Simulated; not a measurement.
# Magnetic state of hypothetical Cr3CdC from several starts

A self-consistent run ends on one state, which hangs on the start. Several orders of hypothetical Cr3CdC are therefore started and their energies compared.

Method: LDA; plane-wave spin-polarised DFT, collinear, default PAW files, relaxation of atoms and cell.

### Step 1. The starting structure

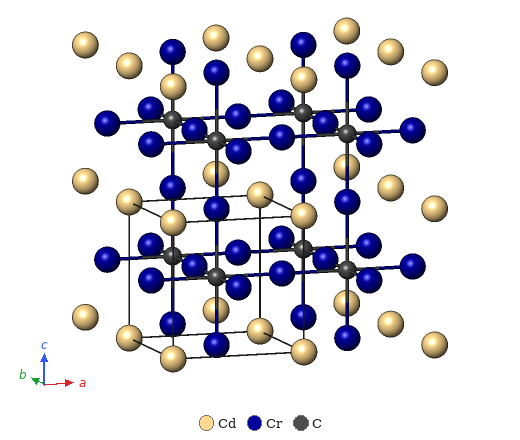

The starting structure, seen slightly off an axis (cadmium orange, chromium blue, carbon dark grey). 2×2×2 cells are drawn. Some periodic images of atoms are drawn too.

### Step 2. Coarse relaxation

Lattice and positions are set free, within the symmetry that the program keeps.

Input file input.yaml:

```yaml
crystal:
  lattice:
    - [3.957671, 0.0, 0.0]
    - [0.0, 3.957671, 0.0]
    - [0.0, 0.0, 3.957671]
  atoms:
    - { symbol: Cd, position: [0.0, 0.0, 0.0] }
    - { symbol: Cr, position: [0.0, 0.5, 0.5], spin: 2.5 }
    - { symbol: Cr, position: [0.5, 0.0, 0.5], spin: 2.5 }
    - { symbol: Cr, position: [0.5, 0.5, 0.0], spin: 2.5 }
    - { symbol: C, position: [0.5, 0.5, 0.5] }
magnetization:
  spin_polarized: true
kpoints:
  mp_grid: { grid: [6, 6, 6] }
hamiltonian:
  xc: lda
scf:
  occupations: { method: fermi_dirac, width: 0.1 }
  lower_state_search: "off"
relax:
  adjacent_minimum: "off"
  f_tol: 0.05
  max_steps: 40
  cell: { stress_tol: 0.5 }
```

The run is started by

```console
$ dft run input.yaml --threads 2 --pin off --max-ram 5120MiB --backend cpu --events-out ev --progress --plain --runs-dir out
```

Numbers of over 12 decimals in the logs are rounded to 6 here.

The log of the run:

```text
Engine: dft, aarch64-unknown-linux-gnu
Pseudopotentials: kind: paw
Pseudopotential: Cd, paw, valence charge 20, recommended cutoff 420 eV (normal), Cd.paw
Pseudopotential: Cr, paw, valence charge 14, recommended cutoff 420 eV (normal), Cr.paw
Pseudopotential: C, paw, valence charge 4, recommended cutoff 420 eV (normal), C.paw
Functional definition: SPW92
  exchange = slater_x
  correlation = pw_c
Crystal: 5 atoms, lattice volume = 61.990 Å³
Basis set: ecut = 420 eV, 1213 PW (Γ)
Bands: 45, of which v1, the nominal top of the filled ones, is band 33 counted from 1 (32 counted from 0)
Symmetry: 48 space group operations
Space group: Pm-3m (ITA 221), of the structure as read, at distance tolerance 4.0e-5 Å
Magnetic group: BNS 221.92 (UNI 1594), of the structure as read, at distance tolerance 4.0e-5 Å
k-points: 20 of 216
Non-local potential: Cd, projectors of the file, l = 0: 3, l = 1: 2, l = 2: 2, l = 3: 1
Non-local potential: Cr, projectors of the file, l = 0: 3, l = 1: 2, l = 2: 3, l = 3: 1
Non-local potential: C, projectors of the file, l = 0: 2, l = 1: 2, l = 2: 1
PAW form: soft (Blöchl's): semilocal exchange-correlation on the pseudo side does not see the compensation charge
PAW frozen core: Cd, regenerated for the run's functional, and the local potential with it (the file was generated under x = pbe(κ = 0.804, μ = 0.219515), c = pbe(β = 0.066725))
PAW frozen core: Cr, regenerated for the run's functional, and the local potential with it (the file was generated under x = pbe(κ = 0.804, μ = 0.219515), c = pbe(β = 0.066725))
PAW frozen core: C, regenerated for the run's functional, and the local potential with it (the file was generated under x = pbe(κ = 0.804, μ = 0.219515), c = pbe(β = 0.066725))
PAW one-centre angular grid: Cd, 590 points (default); XC on 64 Gauss nodes
PAW one-centre angular grid: Cr, 590 points (default); XC on 64 Gauss nodes
PAW one-centre angular grid: C, 110 points (default); XC on 64 Gauss nodes
Initial density: superposition of atomic densities (chi_scale 0.1, normalization cell, long waves kept (reshape's long-wave potential 0.01 eV rms))
Starting moments: Σ|m| = 7.5 μB on 3 of 5 sites
Initial wavefunctions: pseudopotential atomic-orbital guess
Functional: x = slater, c = lda
SCF iter   1: F=—  HF=-18334.312788 eV  |F-HF|=—  |Δ(HF+E_count)|=         —  Δρ=1.84e-1 (↑1.84e-1 ↓6.23e-2)  dr2=2.88e1  dr2_m=4.71e0  M=4.387 μB ∫|m|=4.542 μB  β_m=0.30  ethr=3.10e-3  ⟨swp⟩=5.2  Hψ=5497  notcnv=0
preconditioner: auto → Kerker (q_TF=auto, 2.757 Å⁻¹)  [metal: Δε(μ)=0.006 eV  Ē_g=9.034 eV  σ=0.100 eV  W_gap=0.01  n_scr=26 (ndim 8)  ℏωp=27.5 eV  f_vac=0.000  D(μ)=5.88/eV (n_scr^D=80)]
spin=Collinear: Kerker preconditioning applied to the charge; magnetization (m = ρ↑ − ρ↓) channel mixes plain (no charge-response kernel on spin).
SCF iter   2: F=—  HF=-18329.637571 eV  |F-HF|=—  |Δ(HF+E_count)|=    4.68e0  Δρ=7.90e-2 (↑7.90e-2 ↓4.11e-2)  dr2=5.30e0  dr2_m=1.33e0  M=4.823 μB ∫|m|=5.040 μB  β_m=0.30  ethr=3.10e-3  ⟨swp⟩=3.0  Hψ=3875  notcnv=0  defer=35
SCF iter   3: F=—  HF=-18328.646692 eV  |F-HF|=—  |Δ(HF+E_count)|=   9.91e-1  Δρ=3.62e-2 (↑2.58e-2 ↓3.62e-2)  dr2=4.88e-1  dr2_m=4.20e-1  M=5.004 μB ∫|m|=5.257 μB  β_m=0.30  ethr=3.10e-3  ⟨swp⟩=2.2  Hψ=3000  notcnv=0  defer=39
SCF iter   4: F=—  HF=-18328.524427 eV  |F-HF|=—  |Δ(HF+E_count)|=   1.22e-1  Δρ=3.29e-2 (↑3.29e-2 ↓2.25e-2)  dr2=1.34e-1  dr2_m=4.15e-1  M=4.703 μB ∫|m|=4.954 μB  β_m=0.30  ethr=7.39e-4  ⟨swp⟩=2.0  Hψ=3506  notcnv=0  defer=42
SCF iter   5: F=—  HF=-18328.545038 eV  |F-HF|=—  |Δ(HF+E_count)|=   2.06e-2  Δρ=2.27e-2 (↑1.71e-2 ↓2.27e-2)  dr2=7.27e-2  dr2_m=2.12e-1  M=4.657 μB ∫|m|=4.915 μB  β_m=0.30  ethr=2.03e-4  ⟨swp⟩=2.4  Hψ=3116  notcnv=0  defer=42
[...]
WARN: the starting moments were not kept: the SCF closed with an absolute magnetisation of 8.7e-5 μB, where they sum to 7.5 μB in size (3 sites). That is at most 0.1 of that sum. Measured as dr2_m measures the in/out step, that magnetisation stands 2.3e-9 eV from none, at or under the dr2_threshold of 1.0e-7 eV: it is no larger than a step whose dr2_m would equal this threshold. The system may hold no moment; this SC [...]
SCF 1 converged in 28 iterations: F = -18328.682678 eV  dr2 = 5.93e-11
[...]
relax step   1: F+E_penalty+E_count = -18328.68267754 eV  Δ(F+E_penalty+E_count) = +0.000e0 eV  max|allowed force component| = 6.369e-29 eV/Å  Δτ_max = 0.0000 Å  P = -16.124 GPa  Ω = 61.990 Å³  (28 SCF iters, dr2 threshold 1.00e-7 eV, accepted)
[...]
relax step   2: F+E_penalty+E_count = -18328.93728732 eV  Δ(F+E_penalty+E_count) = -2.546e-1 eV  max|allowed force component| = 1.294e-29 eV/Å  Δτ_max = 0.0000 Å  P = -1.920 GPa  Ω = 57.783 Å³  energy of the carried Pulay correction = +5.561e-3 eV  (11 SCF iters, dr2 threshold 5.00e-7 eV, accepted)
[...]
relax step   4: F+E_penalty+E_count = -18328.93621413 eV  Δ(F+E_penalty+E_count) = +4.516e-3 eV  max|allowed force component| = 1.041e-28 eV/Å  Δτ_max = 0.0000 Å  P = +0.163 GPa  Ω = 57.258 Å³  stress off target by 1.63e-1 GPa  SCF on the basis re-selected at this cell (its energy is not comparable with the rows above)  (5 SCF iters)
basis re-selected at this cell: Δ(F+E_penalty+E_count) = +4.516e-3 eV, ΔP = -0.114 GPa vs the last step (what re-selecting the basis moved, of the pressure what is left beyond the Pulay correction that the steps carried, after the strain that the cell walked since its last selection, with what the two solves' SCF thresholds leave and, on support functions, any second-order correction that the steps lacked; it is no m [...]
SCF converged after 5 iterations
Magnetization: 0.0001 μB (33.0000 up, 33.0000 down)
Absolute magnetization: 0.0001 μB (∫|ρ↑−ρ↓|, with the PAW one-centre terms)
Spin contamination: 0.0000 ħ² per cell (⟨S²⟩ above its minimum at these occupations)
Per-site moments (μB) at R_I (Å): [(3.2351590458897657e-7, 1.124228), (1.6318097722936604e-5, 0.794949), (1.6318097723042578e-5, 0.794949), (1.6318097722850176e-5, 0.794949), (-4.365491796725421e-7, 0.794949)]
Free energy (F): -18328.936214 eV
Harris-Foulkes:  -18328.936214 eV  (|F-HF|=1.68e-9)
Internal energy: -18328.715714 eV  (E = F + TS)
E sigma→0 (E₀):  -18328.825964 eV
Entropy (-TS):   -0.220500 eV (-44.100 meV/atom)
Fermi energy:    18.277842 eV
--- Per-component energies (eV) ---
  E_band       = -744.611060
  E_kinetic    = 1632.455378
  E_local      = -6286.765768  (includes V_loc(G=0)·N_el)
  E_nonlocal   = 317.098151
  E_hartree    = 2838.240379
  E_xc         = -644.522137
  E_vxc        = -821.227707  (∫ρ·V_xc dr)
  E_paw        = -7458.232566  (= ΣΔE_a)
  E_vpaw       = -1262.656987  (= ΣTr[D̂ρ^β])
  E_aug_tail   = 0.000978  (compensation charges beyond the density's cutoff)
  E_ewald      = -8728.914905
  E_core_change = 1.924776  (= ΣΔE_core)
  E_smearing   = -0.220500  (= −TS)
  E_closure    = 0.000000  (closes the sum)
  Σ components = -18328.936214   (vs F -18328.936214, Δ=0.00e0)
--- Forces (eV/Å), atoms counted from 1 ---
  atom   1  Cd     0.00000000    -0.00000000    -0.00000000
  atom   2  Cr     0.00000000     0.00000000     0.00000000
  atom   3  Cr    -0.00000000     0.00000000    -0.00000000
  atom   4  Cr    -0.00000000    -0.00000000     0.00000000
  atom   5  C      0.00000000    -0.00000000     0.00000000
  max |Σ_I F_I| component: 1.11e-28 eV/Å
--- Stress (GPa, compression-positive) ---
        0.163411       0.000000      -0.000000
        0.000000       0.163411      -0.000000
       -0.000000      -0.000000       0.163411
  P = ⅓ Tr σ = 0.1634 GPa (1.634 kbar)
--- Relaxed structure (3 steps of the walk, 3 accepted, 1 SCFs on fresh bases) ---
  F+E_penalty+E_count = -18328.93621413 eV   max|allowed force component| = 1.041e-28 eV/Å   (the final SCF, on the basis selected at the relaxed cell)
  cell:  # Å, volume = 57.2580 Å³
    - [3.854299, 0, 0]
    - [0, 3.854299, 0]
    - [0, 0, 3.854299]
  atoms:
    - { symbol: Cd, position: [0, 0, 0] }
    - { symbol: Cr, position: [0, 0.500000, 0.500000] }
    - { symbol: Cr, position: [0.500000, 0, 0.500000] }
    - { symbol: Cr, position: [0.500000, 0.500000, 0] }
    - { symbol: C, position: [0.500000, 0.500000, 0.500000] }
```

Elapsed: 21 s, on 2 threads of Arm Neoverse V1, shared host; peak memory 0.4 GiB.

The steps of the relaxation:

| step | energy less that of the first step (eV) | largest force component (eV/Å) | pressure (GPa) | volume (Å³) |
| --- | --- | --- | --- | --- |
| 1 | 0.0000 | 0.0000 | -16.12 | 61.99 |
| 2 | -0.2546 | 0.0000 | -1.92 | 57.78 |
| 3 | -0.2581 | 0.0000 | 0.28 | 57.26 |
| 4* | -0.2535 | 0.0000 | 0.16 | 57.26 |

Relaxation steps marked * repeat the geometry before them on a plane-wave basis chosen anew for their cell, so energy and pressure can jump there.

Forces are held to the 48 operations that the run works with; a distortion that breaks them can't arise in this run.

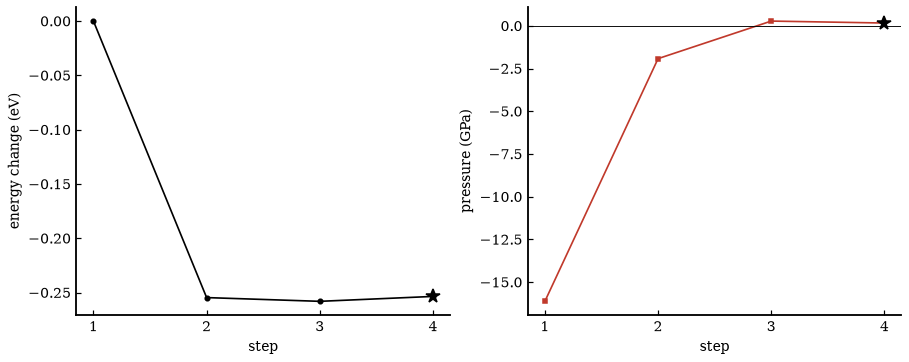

Energy and pressure along the relaxation. Stars mark steps on a basis chosen anew.

| conventional cell, symmetrised | before | after | change |
| --- | --- | --- | --- |
| a (Å) | 3.958 | 3.854 | -2.6 % |
| b (Å) | 3.958 | 3.854 | -2.6 % |
| c (Å) | 3.958 | 3.854 | -2.6 % |
| volume (Å³/atom) | 12.40 | 11.45 | -7.6 % |

The relaxation ends with a pressure of 0.16 GPa.

### Step 3. Relaxation

This relaxation starts from the cell in which the run before ended, with a plane-wave basis chosen for that cell.

input.yaml, the sections that differ from step 2:

```yaml
crystal:
  lattice:
    - [3.85429856, 0.0, 0.0]
    - [0.0, 3.85429856, 0.0]
    - [0.0, 0.0, 3.85429856]
  atoms:
    - { symbol: Cd, position: [0.0, 0.0, 0.0] }
    - { symbol: Cr, position: [0.0, 0.5, 0.5], spin: 2.5 }
    - { symbol: Cr, position: [0.5, 0.0, 0.5], spin: 2.5 }
    - { symbol: Cr, position: [0.5, 0.5, 0.0], spin: 2.5 }
    - { symbol: C, position: [0.5, 0.5, 0.5] }
kpoints:
  mp_grid: { grid: [10, 10, 10] }
relax:
  adjacent_minimum: "off"
  f_tol: 0.01
  max_steps: 60
  cell: {}
# magnetization, hamiltonian, scf: as in step 2
```

The log of the run:

```text
[...]
Crystal: 5 atoms, lattice volume = 57.258 Å³
Basis set: ecut = 420 eV, 1141 PW (Γ)
Bands: 45, of which v1, the nominal top of the filled ones, is band 33 counted from 1 (32 counted from 0)
Symmetry: 48 space group operations
[...]
k-points: 56 of 1000
[...]
Starting moments: Σ|m| = 7.5 μB on 3 of 5 sites
[...]
SCF iter   1: F=—  HF=-18334.513900 eV  |F-HF|=—  |Δ(HF+E_count)|=         —  Δρ=1.99e-1 (↑1.99e-1 ↓7.00e-2)  dr2=2.86e1  dr2_m=5.65e0  M=3.949 μB ∫|m|=4.085 μB  β_m=0.30  ethr=3.10e-3  ⟨swp⟩=5.3  Hψ=15580  notcnv=0
[...]
SCF iter  22: F=-18328.933035 eV  HF=-18328.933035 eV  |F-HF|=8.37e-11  |Δ(HF+E_count)|=  8.80e-10  Δρ=2.49e-7 (↑2.37e-7 ↓2.49e-7)  dr2=1.01e-10  dr2_m=5.41e-13  M=0.000 μB ∫|m|=0.000 μB  ethr=1.34e-11  ⟨swp⟩=1.3  Hψ=11514  notcnv=0
[...]
SCF 1 converged in 22 iterations: F = -18328.933035 eV  dr2 = 1.01e-10
[...]
relax step   1: F+E_penalty+E_count = -18328.93303455 eV  Δ(F+E_penalty+E_count) = +0.000e0 eV  max|allowed force component| = 3.231e-28 eV/Å  Δτ_max = 0.0000 Å  P = +0.180 GPa  Ω = 57.258 Å³  (22 SCF iters, dr2 threshold 1.00e-7 eV, accepted)
[...]
relax step   2: F+E_penalty+E_count = -18328.93300819 eV  Δ(F+E_penalty+E_count) = +2.636e-5 eV  max|allowed force component| = 2.062e-29 eV/Å  Δτ_max = 0.0000 Å  P = +0.036 GPa  Ω = 57.291 Å³  energy of the carried Pulay correction = -4.888e-5 eV  (9 SCF iters, dr2 threshold 8.10e-8 eV, accepted)
[...]
relax step   3: F+E_penalty+E_count = -18328.93308464 eV  Δ(F+E_penalty+E_count) = -7.645e-5 eV  max|allowed force component| = 1.178e-29 eV/Å  Δτ_max = 0.0000 Å  P = +0.037 GPa  Ω = 57.291 Å³  stress off target by 3.69e-2 GPa  SCF on the basis re-selected at this cell (its energy is not comparable with the rows above)  (4 SCF iters)
basis re-selected at this cell: Δ(F+E_penalty+E_count) = -7.645e-5 eV, ΔP = +0.001 GPa vs the last step (what re-selecting the basis moved, of the pressure what is left beyond the Pulay correction that the steps carried, after the strain that the cell walked since its last selection, with what the two solves' SCF thresholds leave and, on support functions, any second-order correction that the steps lacked; it is no m [...]
SCF converged after 4 iterations
Magnetization: -0.0000 μB (33.0000 up, 33.0000 down)
Absolute magnetization: 0.0000 μB (∫|ρ↑−ρ↓|, with the PAW one-centre terms)
[...]
Per-site moments (μB) at R_I (Å): [(-1.1957807413612872e-7, 1.124447), (-4.8520715243257444e-6, 0.795104), (-4.852071524313939e-6, 0.795104), (-4.852071524235488e-6, 0.795104), (1.16193848678371e-7, 0.795104)]
Free energy (F): -18328.933085 eV
[...]
Internal energy: -18328.706988 eV  (E = F + TS)
E sigma→0 (E₀):  -18328.820036 eV
Entropy (-TS):   -0.226097 eV (-45.219 meV/atom)
Fermi energy:    18.269477 eV
[...]
--- Stress (GPa, compression-positive) ---
        0.036938       0.000000       0.000000
        0.000000       0.036938       0.000000
        0.000000       0.000000       0.036938
  P = ⅓ Tr σ = 0.0369 GPa (0.369 kbar)
--- Relaxed structure (2 steps of the walk, 2 accepted, 1 SCFs on fresh bases) ---
[...]
cell:  # Å, volume = 57.2914 Å³
    - [3.855049, 0, 0]
    - [0, 3.855049, 0.0]
    - [0, 0.0, 3.855049]
  atoms:
    - { symbol: Cd, position: [0, 0, 0] }
    - { symbol: Cr, position: [0, 0.5, 0.5] }
    - { symbol: Cr, position: [0.5, 0, 0.5] }
    - { symbol: Cr, position: [0.5, 0.5, 0] }
    - { symbol: C, position: [0.5, 0.5, 0.5] }
```

Wall time 34 s (2 threads); peak memory 0.49 GiB.

Little changed from the start: no atom moved by 0.005 Å and no cell edge by 0.1 %.

### Step 4. Start 1: ferro +++

The first start has every moment pointing the same way.

input.yaml: that of step 3 with these lines changed.

```diff
@@ -2,5 +2,5 @@
   lattice:
-    - [3.85429856, 0.0, 0.0]
-    - [0.0, 3.85429856, 0.0]
-    - [0.0, 0.0, 3.85429856]
+    - [3.85504914, 0.0, 0.0]
+    - [0.0, 3.85504914, 0.0]
+    - [0.0, 0.0, 3.85504914]
   atoms:
@@ -19,7 +19,6 @@
   occupations: { method: fermi_dirac, width: 0.1 }
-  lower_state_search: "off"
-relax:
-  adjacent_minimum: "off"
-  f_tol: 0.01
-  max_steps: 60
-  cell: {}
+checkpoint:
+  write: ground.run
+  compress: false
+  write_wavefunctions: false
+  write_every: 100000
```

The log of the run:

```text
[...]
Crystal: 5 atoms, lattice volume = 57.291 Å³
Basis set: ecut = 420 eV, 1141 PW (Γ)
Bands: 45, of which v1, the nominal top of the filled ones, is band 33 counted from 1 (32 counted from 0)
Symmetry: 48 space group operations
[...]
k-points: 56 of 1000
[...]
Starting moments: Σ|m| = 7.5 μB on 3 of 5 sites
[...]
SCF iter   1: F=—  HF=-18339.983360 eV  |F-HF|=—  |Δ(HF+E_count)|=         —  Δρ=2.30e-1 (↑2.30e-1 ↓8.65e-2)  dr2=2.76e1  dr2_m=9.88e0  M=0.821 μB ∫|m|=0.891 μB  β_m=0.30  ethr=3.10e-3  ⟨swp⟩=5.3  Hψ=15541  notcnv=0
[...]
SCF iter  12: F=-18328.933085 eV  HF=-18328.933085 eV  |F-HF|=1.53e-10  |Δ(HF+E_count)|=   4.15e-9  Δρ=4.81e-7 (↑4.81e-7 ↓3.93e-7)  dr2=3.36e-10  dr2_m=6.91e-12  M=-0.000 μB ∫|m|=0.000 μB  ethr=2.54e-11  ⟨swp⟩=1.0  Hψ=12319  notcnv=0
SCF 1 converged in 12 iterations: F = -18328.933085 eV  dr2 = 3.36e-10
[...]
Symmetry: 16 space group operations
k-points: 126 of 1000
[...]
SCF iter   5: F=-18328.933142 eV  HF=-18328.933142 eV  |F-HF|=7.13e-10  |Δ(HF+E_count)|=   6.96e-8  Δρ=7.00e-7 (↑7.00e-7 ↓6.69e-7)  dr2=7.14e-10  dr2_m=2.07e-11  M=-0.009 μB ∫|m|=0.578 μB  ethr=1.52e-10  ⟨swp⟩=1.0  Hψ=23745  notcnv=0
an SCF along what the orbitals of the run's state read of its open shells (or to have them read: on a GPU, or by another smearing), with 32 of the crystal's symmetry operations given up (126 k-points in place of 56), reached no lower state that the run goes on to. This is no proof of a minimum
[...]
SCF converged after 12 iterations
Magnetization: -0.0000 μB (33.0000 up, 33.0000 down)
Absolute magnetization: 0.0000 μB (∫|ρ↑−ρ↓|, with the PAW one-centre terms)
[...]
Per-site moments (μB) at R_I (Å): [(-1.798623621564486e-7, 1.124447), (-7.389709098732109e-6, 0.795104), (-7.389709098650257e-6, 0.795104), (-7.3897090987187984e-6, 0.795104), (1.1374858724783503e-7, 0.795104)]
Free energy (F): -18328.933085 eV
[...]
Internal energy: -18328.706988 eV  (E = F + TS)
E sigma→0 (E₀):  -18328.820036 eV
Entropy (-TS):   -0.226097 eV (-45.219 meV/atom)
Fermi energy:    18.269474 eV
[...]
```

It took 2.2 min on 2 threads; peak memory 2 GiB.

In the SCF lines HF is the Harris–Foulkes energy and dr2 the Hartree energy of the density residual, in eV; the loop may stop once dr2 is under the threshold and the program's other checks hold. Hψ counts applications of the Hamiltonian.

The site moment vanishes on all atoms.

The run ends non-magnetic by the rule used here (no moment over 0.15 μB; the largest is 0.000).

(Continued in part 2 of 2.)

[Logs and program files are shortened in this print: banners, set-up blocks, solver, clock and traceback lines can be left out without a mark of their own.]

[Logs are printed without paths, hosts, clocks, repeated set-up lines and the standing remarks that a program may print on its own settings, such as how far it seeks lower states.]

[Hosts, paths, dates, database ids (printed as entryN), source tags and the programs' standing remarks are cut or masked in the printed files.]

[Where a cell is said to come from a database of computed structures, the database is the Materials Project.]
